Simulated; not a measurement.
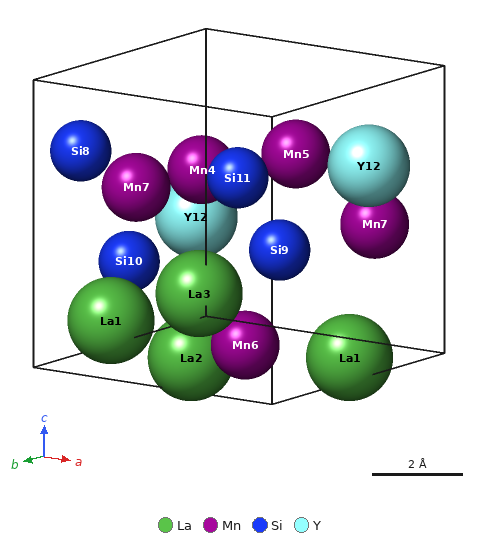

*The input geometry (spheres-only view of the cell of the calculation, seen at an oblique angle; atoms are numbered from 1 in the order of the input). An atom can appear more than once, as a periodic image.*

Molecular dynamics, with input and output: La$_{3}$YMn$_{4}$Si$_{4}$ (part 1 of 6)

- system: La$_{3}$YMn$_{4}$Si$_{4}$ (disordered cell, 12 atoms in the cell)
- method: DFT PBE, scalar-relativistic, plane waves, PAW, spin-polarised

The structure derives from a Materials Project entry. It belongs to a series of runs on one base structure; here: quench, thermostat set-point from 2400 to 300 K. Figures and captions count atoms from 1; the log counts them from 0 in places.

**Input**
```yaml
crystal:
  lattice:
    - [6.5597630814, 0.0, 0.0]
    - [0.0, 6.5597630814, 0.0]
    - [0.0, 0.0, 6.5597630814]
  atoms:
    - { symbol: La, position: [0.9911363889, 0.5384105872, 0.0798222178] }
    - { symbol: La, position: [0.6316891556, 0.9587557712, 0.1079035277] }
    - { symbol: La, position: [0.055450254, 0.1161820697, 0.1068965486] }
    - { symbol: Mn, position: [0.3474901876, 0.5048590302, 0.6443232013], spin: 2.095 }
    - { symbol: Mn, position: [0.7076497767, 0.4581145383, 0.7368217623], spin: 2.095 }
    - { symbol: Mn, position: [0.4969503925, 0.4599954618, 0.0454110763], spin: 2.095 }
    - { symbol: Mn, position: [0.0154124865, 0.4263041084, 0.5261069966], spin: 2.095 }
    - { symbol: Si, position: [0.1043338088, 0.8698998635, 0.7435780624] }
    - { symbol: Si, position: [0.6508800723, 0.472728612, 0.3980585491] }
    - { symbol: Si, position: [0.2681228803, 0.8159850476, 0.3702399232] }
    - { symbol: Si, position: [0.257122344, 0.1709100754, 0.5450798925] }
    - { symbol: "Y", position: [0.6711797543, 0.9838437177, 0.6066979383] }
basis:
  ecutwfc: 420
kpoints:
  mp_grid: { grid: [1, 1, 1] }
hamiltonian:
  xc: pbe
scf:
  occupations: { method: gaussian, width: 0.1 }
  lower_state_search: "off"
  convergence: { dr2_threshold: 1.0e-06 }
output:
  forces: true
  stress: true
  eigenvalues: true
  populations: true
magnetization:
  spin_polarized: true
md:
  timestep: 3.0
  n_steps: 240
  ensemble: nvt_langevin
  friction: 0.04
  temperature: 2400
  initial_velocities: maxwell_boltzmann
  seed: 935592
  temperature_schedule: [{ n_steps: 240, end_temperature: 300 }]
```

Run on 8 threads of Arm Neoverse V2, 24 GiB of memory available, shared host.

Command:
```bash
dft run input.yaml --threads 8 --pin off --max-ram 14336MiB --backend cpu --events-out ev --progress --plain --runs-dir out
```

**The program's output**
```
Warning: md: disabling space-group detection — thermal motion breaks the input geometry's symmetry, so no spatial operation reduces the k-mesh or symmetrises the density; time reversal is kept, so that k and −k are solved as one point where they differ and the mesh holds both, and exact exchange and, on two spinor components, a DFT+U term hold to it where the run has them: on two components no moment then forms, and a state that bears one, which a typed moment (crystal.atoms[].spin; refused beside efield: under a hybrid functional) reaches, can lie lower, under hf by electronvolts; crystal.symmetry.detect: false (a key that needs symmetry detection or time reversal refuses this as the deck is read) with time_reversal: false beside it drops time reversal too
Warning: scf.convergence.dr2_threshold = 1e-6 eV is looser than this run's default, which is 1e-7 eV or tighter. The error in the forces grows as the threshold's square root, so leave the key out unless less accurate forces are enough
Warning: output.stress: scf.convergence.dr2_threshold = 1e-6 eV is looser than the 1.2e-9 eV advised for a printed stress (1e-10 eV for each atom of the cell: 12). What an SCF threshold leaves in a stress goes as its square root, and in the free energy as the threshold itself, and one threshold admits the most on a small cell: of the crystals measured, under no hybrid functional and no lock of the moments, on runs that ended without the residual-converged pass, on stresses that held no estimate of that error, the worst erred by over 100 MPa in a component at 1e-7 eV an atom and by under 5 at 1e-10. Set scf.convergence.dr2_threshold to 1.2e-9 eV or tighter. The threshold is an SCF's pass mark: one that does not reach it within its budget of iterations ends unconverged, or closes short of it on a stop that the run arms, and scf.convergence.dr2_threshold's page says what that costs each kind of run
La: projections on atomic orbitals take those of the free atom [Kr 4d10] 4f0 5s2 5p6 5d1 6s2, of charge +0.00 (hamiltonian.pseudopotentials.projection_atoms); the dataset's partial waves leave at most 1.9e-5 of an orbital's norm unspanned inside its sphere
Engine: dft, aarch64-unknown-linux-gnu
Pseudopotentials: kind: paw
Pseudopotential: La, paw, valence charge 11, recommended cutoff 420 eV (normal), La.paw
Pseudopotential: Mn, paw, valence charge 15, recommended cutoff 420 eV (normal), Mn.paw
Pseudopotential: Si, paw, valence charge 4, recommended cutoff 420 eV (normal), Si.paw
Pseudopotential: Y, paw, valence charge 11, recommended cutoff 420 eV (normal), Y.paw
Functional definition: PBE
  parameter kappa = 0.804
  parameter beta = 0.06672455060314922
  exchange = pbe_x(kappa = kappa, mu = beta*pi^2/3)
  correlation = pbe_c(beta = beta)
Crystal: 12 atoms, lattice volume = 282.270 Å³
Basis set: ecut = 420 eV, 5497 PW (Γ), exchange–correlation on 90×90×90 points (8 copies of the dense FFT grid, shifted against one another)
Bands: 78, of which v1, the nominal top of the filled ones, is band 60 counted from 1 (59 counted from 0)
Symmetry: 1 space group operations
k-points: 1
Non-local potential: La, projectors of the file, l = 0: 3, l = 1: 2, l = 2: 2, l = 3: 3
Non-local potential: Mn, projectors of the file, l = 0: 3, l = 1: 2, l = 2: 3, l = 3: 1
Non-local potential: Si, projectors of the file, l = 0: 2, l = 1: 2, l = 2: 2
Non-local potential: Y, projectors of the file, l = 0: 3, l = 1: 2, l = 2: 2, l = 3: 1
PAW form: soft (Blöchl's): semilocal exchange-correlation on the pseudo side does not see the compensation charge
PAW one-centre angular grid: La, 590 points (default); XC on 64 Gauss nodes
PAW one-centre angular grid: Mn, 590 points (default); XC on 64 Gauss nodes
PAW one-centre angular grid: Si, 110 points (default); XC on 64 Gauss nodes
PAW one-centre angular grid: Y, 590 points (default); XC on 64 Gauss nodes
Initial density: superposition of atomic densities (chi_scale 0.1, normalization cell, long waves kept (reshape's long-wave potential 0.02 eV rms))
Starting moments: Σ|m| = 8.38 μB on 4 of 12 sites
Initial wavefunctions: pseudopotential atomic-orbital guess
Functional: x = pbe(κ = 0.804, μ = 0.2195149727645171), c = pbe(β = 0.06672455060314922)
SCF iter   1: F=—  HF=-40742.346198 eV  |F-HF|=—  |Δ(HF+E_count)|=         —  Δρ=7.48e-2 (↑7.48e-2 ↓6.44e-2)  dr2=1.27e2  dr2_m=1.35e0  M=7.989 μB ∫|m|=9.383 μB  β_m=0.30  ethr=3.10e-3  ⟨swp⟩=8.0  Hψ=662  notcnv=0
preconditioner: auto → Kerker (q_TF=auto, 2.366 Å⁻¹)  [metal: Δε(μ)=0.048 eV  Ē_g=6.215 eV  σ=0.100 eV  W_gap=0.26  n_scr=80 (ndim 8)  ℏωp=18.5 eV  f_vac=0.000  D(μ)=20.92/eV (n_scr^D=250)]
spin=Collinear: Kerker preconditioning applied to the charge; magnetization (m = ρ↑ − ρ↓) channel mixes plain (no charge-response kernel on spin).
SCF iter   2: F=—  HF=-40744.381256 eV  |F-HF|=—  |Δ(HF+E_count)|=    2.04e0  Δρ=1.20e-1 (↑8.77e-2 ↓1.20e-1)  dr2=1.61e2  dr2_m=2.64e0  M=7.608 μB ∫|m|=8.854 μB  β_m=0.30  ethr=3.10e-3  ⟨swp⟩=9.5  Hψ=739  notcnv=0  defer=10
SCF iter   3: F=—  HF=-40737.863713 eV  |F-HF|=—  |Δ(HF+E_count)|=    6.52e0  Δρ=6.28e-2 (↑6.28e-2 ↓4.85e-2)  dr2=5.38e1  dr2_m=7.50e-1  M=8.020 μB ∫|m|=9.254 μB  β_m=0.30  ethr=3.10e-3  ⟨swp⟩=7.0  Hψ=455  notcnv=0  defer=20
SCF iter   4: F=—  HF=-40737.818464 eV  |F-HF|=—  |Δ(HF+E_count)|=   4.52e-2  Δρ=6.52e-2 (↑5.47e-2 ↓6.52e-2)  dr2=5.20e1  dr2_m=6.02e-1  M=7.916 μB ∫|m|=9.673 μB  β_m=0.30  ethr=3.10e-3  ⟨swp⟩=6.5  Hψ=462  notcnv=0  defer=16
SCF iter   5: F=—  HF=-40735.714210 eV  |F-HF|=—  |Δ(HF+E_count)|=    2.10e0  Δρ=2.32e-2 (↑2.32e-2 ↓2.15e-2)  dr2=3.69e0  dr2_m=8.37e-1  M=8.522 μB ∫|m|=10.671 μB  β_m=1.00  ethr=3.10e-3  ⟨swp⟩=7.0  Hψ=276  notcnv=0  defer=17
SCF iter   6: F=—  HF=-40735.917178 eV  |F-HF|=—  |Δ(HF+E_count)|=   2.03e-1  Δρ=2.94e-2 (↑2.89e-2 ↓2.94e-2)  dr2=1.15e1  dr2_m=1.35e-1  M=8.655 μB ∫|m|=10.969 μB  β_m=0.30  ethr=3.08e-3  ⟨swp⟩=6.0  Hψ=366  notcnv=0  defer=15
SCF iter   7: F=—  HF=-40735.608436 eV  |F-HF|=—  |Δ(HF+E_count)|=   3.09e-1  Δρ=1.13e-2 (↑1.13e-2 ↓9.12e-3)  dr2=3.69e-1  dr2_m=2.00e-1  M=9.036 μB ∫|m|=11.716 μB  β_m=1.00  ethr=3.08e-3  ⟨swp⟩=6.0  Hψ=220  notcnv=0  defer=15
SCF iter   8: F=—  HF=-40735.671676 eV  |F-HF|=—  |Δ(HF+E_count)|=   6.32e-2  Δρ=9.24e-3 (↑9.24e-3 ↓8.57e-3)  dr2=7.86e-1  dr2_m=8.92e-2  M=9.433 μB ∫|m|=12.418 μB  β_m=1.00  ethr=3.08e-4  ⟨swp⟩=6.0  Hψ=267  notcnv=0  defer=15
SCF iter   9: F=—  HF=-40735.712054 eV  |F-HF|=—  |Δ(HF+E_count)|=   4.04e-2  Δρ=5.75e-3 (↑5.75e-3 ↓5.35e-3)  dr2=2.20e-1  dr2_m=4.43e-2  M=9.665 μB ∫|m|=12.908 μB  β_m=1.00  ethr=3.08e-4  ⟨swp⟩=4.5  Hψ=235  notcnv=0  defer=15
SCF iter  10: F=—  HF=-40735.778124 eV  |F-HF|=—  |Δ(HF+E_count)|=   6.61e-2  Δρ=6.07e-3 (↑2.43e-3 ↓6.07e-3)  dr2=2.27e-1  dr2_m=1.74e-2  M=9.665 μB ∫|m|=13.075 μB  β_m=0.30  ethr=1.84e-4  ⟨swp⟩=4.5  Hψ=232  notcnv=0  defer=15
Mixer restart at iter 10: flushing history
spin-set hold released at iteration 10 (site moments contracting): the magnetisation degrees of freedom join the quasi-Newton model from the next iteration; the mixer history was flushed
SCF iter  11: F=—  HF=-40735.863767 eV  |F-HF|=—  |Δ(HF+E_count)|=   8.56e-2  Δρ=9.79e-3 (↑9.79e-3 ↓4.19e-3)  dr2=4.63e-1  dr2_m=6.18e-2  M=9.974 μB ∫|m|=13.439 μB  β_m=0.35  ethr=1.84e-4  ⟨swp⟩=4.5  Hψ=258  notcnv=0  defer=15
SCF iter  12: F=—  HF=-40735.949418 eV  |F-HF|=—  |Δ(HF+E_count)|=   8.57e-2  Δρ=1.18e-2 (↑7.46e-3 ↓1.18e-2)  dr2=1.43e0  dr2_m=2.18e-2  M=9.877 μB ∫|m|=13.312 μB  β_m=0.05  ethr=1.84e-4  ⟨swp⟩=6.0  Hψ=302  notcnv=0  defer=15
SCF iter  13: F=—  HF=-40735.912673 eV  |F-HF|=—  |Δ(HF+E_count)|=   3.67e-2  Δρ=5.22e-3 (↑4.49e-3 ↓5.22e-3)  dr2=2.36e-2  dr2_m=5.72e-2  M=10.059 μB ∫|m|=13.599 μB  β_m=0.19  ethr=1.84e-4  ⟨swp⟩=4.0  Hψ=231  notcnv=0  defer=15
SCF iter  14: F=—  HF=-40735.961252 eV  |F-HF|=—  |Δ(HF+E_count)|=   4.86e-2  Δρ=5.37e-3 (↑5.37e-3 ↓5.09e-3)  dr2=1.18e-2  dr2_m=6.73e-2  M=10.209 μB ∫|m|=13.870 μB  β_m=0.28  ethr=1.97e-5  ⟨swp⟩=2.0  Hψ=298  notcnv=0  defer=15
SCF iter  15: F=—  HF=-40735.989337 eV  |F-HF|=—  |Δ(HF+E_count)|=   2.81e-2  Δρ=5.01e-3 (↑5.01e-3 ↓4.25e-3)  dr2=1.54e-1  dr2_m=2.94e-2  M=10.268 μB ∫|m|=14.056 μB  β_m=0.41  ethr=9.82e-6  ⟨swp⟩=3.5  Hψ=301  notcnv=0  defer=15
SCF iter  16: F=—  HF=-40736.004811 eV  |F-HF|=—  |Δ(HF+E_count)|=   1.55e-2  Δρ=3.39e-3 (↑2.96e-3 ↓3.39e-3)  dr2=7.31e-2  dr2_m=1.29e-2  M=10.446 μB ∫|m|=14.342 μB  β_m=0.37  ethr=9.82e-6  ⟨swp⟩=3.5  Hψ=311  notcnv=0  defer=15
SCF iter  17: F=—  HF=-40736.006102 eV  |F-HF|=—  |Δ(HF+E_count)|=   1.29e-3  Δρ=1.55e-3 (↑1.51e-3 ↓1.55e-3)  dr2=7.07e-3  dr2_m=4.75e-3  M=10.437 μB ∫|m|=14.382 μB  β_m=0.40  ethr=9.82e-6  ⟨swp⟩=2.0  Hψ=242  notcnv=0  defer=18
SCF iter  18: F=—  HF=-40736.008868 eV  |F-HF|=—  |Δ(HF+E_count)|=   2.77e-3  Δρ=9.71e-4 (↑6.07e-4 ↓9.71e-4)  dr2=5.03e-3  dr2_m=9.66e-4  M=10.513 μB ∫|m|=14.506 μB  β_m=0.65  ethr=5.89e-6  ⟨swp⟩=2.5  Hψ=245  notcnv=0  defer=18
SCF iter  19: F=—  HF=-40736.009525 eV  |F-HF|=—  |Δ(HF+E_count)|=   6.57e-4  Δρ=3.61e-4 (↑3.04e-4 ↓3.61e-4)  dr2=1.03e-3  dr2_m=1.40e-4  M=10.554 μB ∫|m|=14.519 μB  β_m=0.80  ethr=4.19e-6  ⟨swp⟩=2.0  Hψ=216  notcnv=0  defer=18
SCF iter  20: F=—  HF=-40736.009771 eV  |F-HF|=—  |Δ(HF+E_count)|=   2.46e-4  Δρ=4.15e-4 (↑4.15e-4 ↓4.12e-4)  dr2=2.30e-3  dr2_m=5.32e-5  M=10.575 μB ∫|m|=14.522 μB  β_m=0.69  ethr=8.57e-7  ⟨swp⟩=2.0  Hψ=188  notcnv=0  defer=18
SCF iter  21: F=—  HF=-40736.009711 eV  |F-HF|=—  |Δ(HF+E_count)|=   6.05e-5  Δρ=2.19e-4 (↑2.18e-4 ↓2.19e-4)  dr2=4.70e-4  dr2_m=4.54e-5  M=10.589 μB ∫|m|=14.528 μB  β_m=0.84  ethr=8.57e-7  ⟨swp⟩=2.0  Hψ=175  notcnv=0  defer=18
SCF iter  22: F=—  HF=-40736.009785 eV  |F-HF|=—  |Δ(HF+E_count)|=   7.44e-5  Δρ=1.19e-4 (↑9.76e-5 ↓1.19e-4)  dr2=6.77e-5  dr2_m=2.03e-5  M=10.606 μB ∫|m|=14.527 μB  β_m=0.92  ethr=3.92e-7  ⟨swp⟩=2.0  Hψ=192  notcnv=0  defer=19
SCF iter  23: F=—  HF=-40736.009863 eV  |F-HF|=—  |Δ(HF+E_count)|=   7.79e-5  Δρ=2.43e-4 (↑2.30e-4 ↓2.43e-4)  dr2=7.56e-4  dr2_m=1.09e-5  M=10.622 μB ∫|m|=14.522 μB  β_m=0.92  ethr=5.64e-8  ⟨swp⟩=2.5  Hψ=261  notcnv=0  defer=19
SCF iter  24: F=—  HF=-40736.009841 eV  |F-HF|=—  |Δ(HF+E_count)|=   2.20e-5  Δρ=1.23e-4 (↑1.23e-4 ↓7.96e-5)  dr2=1.28e-4  dr2_m=3.60e-6  M=10.634 μB ∫|m|=14.522 μB  β_m=0.81  ethr=5.64e-8  ⟨swp⟩=2.5  Hψ=266  notcnv=0  defer=19
SCF iter  25: F=—  HF=-40736.009847 eV  |F-HF|=—  |Δ(HF+E_count)|=   5.86e-6  Δρ=1.22e-4 (↑9.91e-5 ↓1.22e-4)  dr2=1.89e-4  dr2_m=1.41e-6  M=10.639 μB ∫|m|=14.522 μB  β_m=0.59  ethr=5.64e-8  ⟨swp⟩=2.0  Hψ=243  notcnv=0  defer=19
SCF iter  26: F=—  HF=-40736.009841 eV  |F-HF|=—  |Δ(HF+E_count)|=   6.15e-6  Δρ=5.18e-5 (↑4.08e-5 ↓5.18e-5)  dr2=3.26e-5  dr2_m=4.87e-7  M=10.642 μB ∫|m|=14.521 μB  β_m=0.77  ethr=5.64e-8  ⟨swp⟩=2.0  Hψ=153  notcnv=0  defer=19
SCF iter  27: F=—  HF=-40736.009843 eV  |F-HF|=—  |Δ(HF+E_count)|=   1.91e-6  Δρ=6.31e-5 (↑5.41e-5 ↓6.31e-5)  dr2=4.61e-5  dr2_m=4.52e-7  M=10.643 μB ∫|m|=14.520 μB  β_m=0.52  ethr=2.72e-8  ⟨swp⟩=2.0  Hψ=177  notcnv=0  defer=19
SCF iter  28: F=-40736.009840 eV  HF=-40736.009841 eV  |F-HF|=4.08e-7  |Δ(HF+E_count)|=   1.96e-6  Δρ=1.09e-5 (↑1.09e-5 ↓9.18e-6)  dr2=6.32e-7  dr2_m=1.38e-7  M=10.646 μB ∫|m|=14.521 μB  ethr=8.33e-10  ⟨swp⟩=21.0  Hψ=1335  notcnv=0
SCF 1 converged in 28 iterations: F = -40736.009840 eV  dr2 = 6.32e-7
  greatest PAW one-centre occupation: 1.002 electrons in one spin orbital (limit 2), on the Mn atom at site 5 (counted from 0), in its partial waves of l = 1
md step     0: t =     0.00 fs  T =  2200.0 K (target 2400.0 K)  F+E_penalty+E_count = -40736.00984027 eV  E_kin = 3.412464 eV  P_inst = -2.3237 GPa  (28 SCF iters)
Initial density: handed on by an earlier stage of this run
Starting moments: Σ|m| = 8.38 μB on 4 of 12 sites; this step starts from the density that it was given
Initial wavefunctions: those handed on with the density
iter 1 solved again at ethr=1.01e-4 eV; its pass at ethr=3.10e-3 eV (dr2=1.22e-1 eV) is discarded
```

Cost: the PBE dynamics run behind this (12 atoms in its input) took 6.8 min of wall time on 8 threads of Arm Neoverse V2. The machine was shared, so the time is rough. The program was a development build.
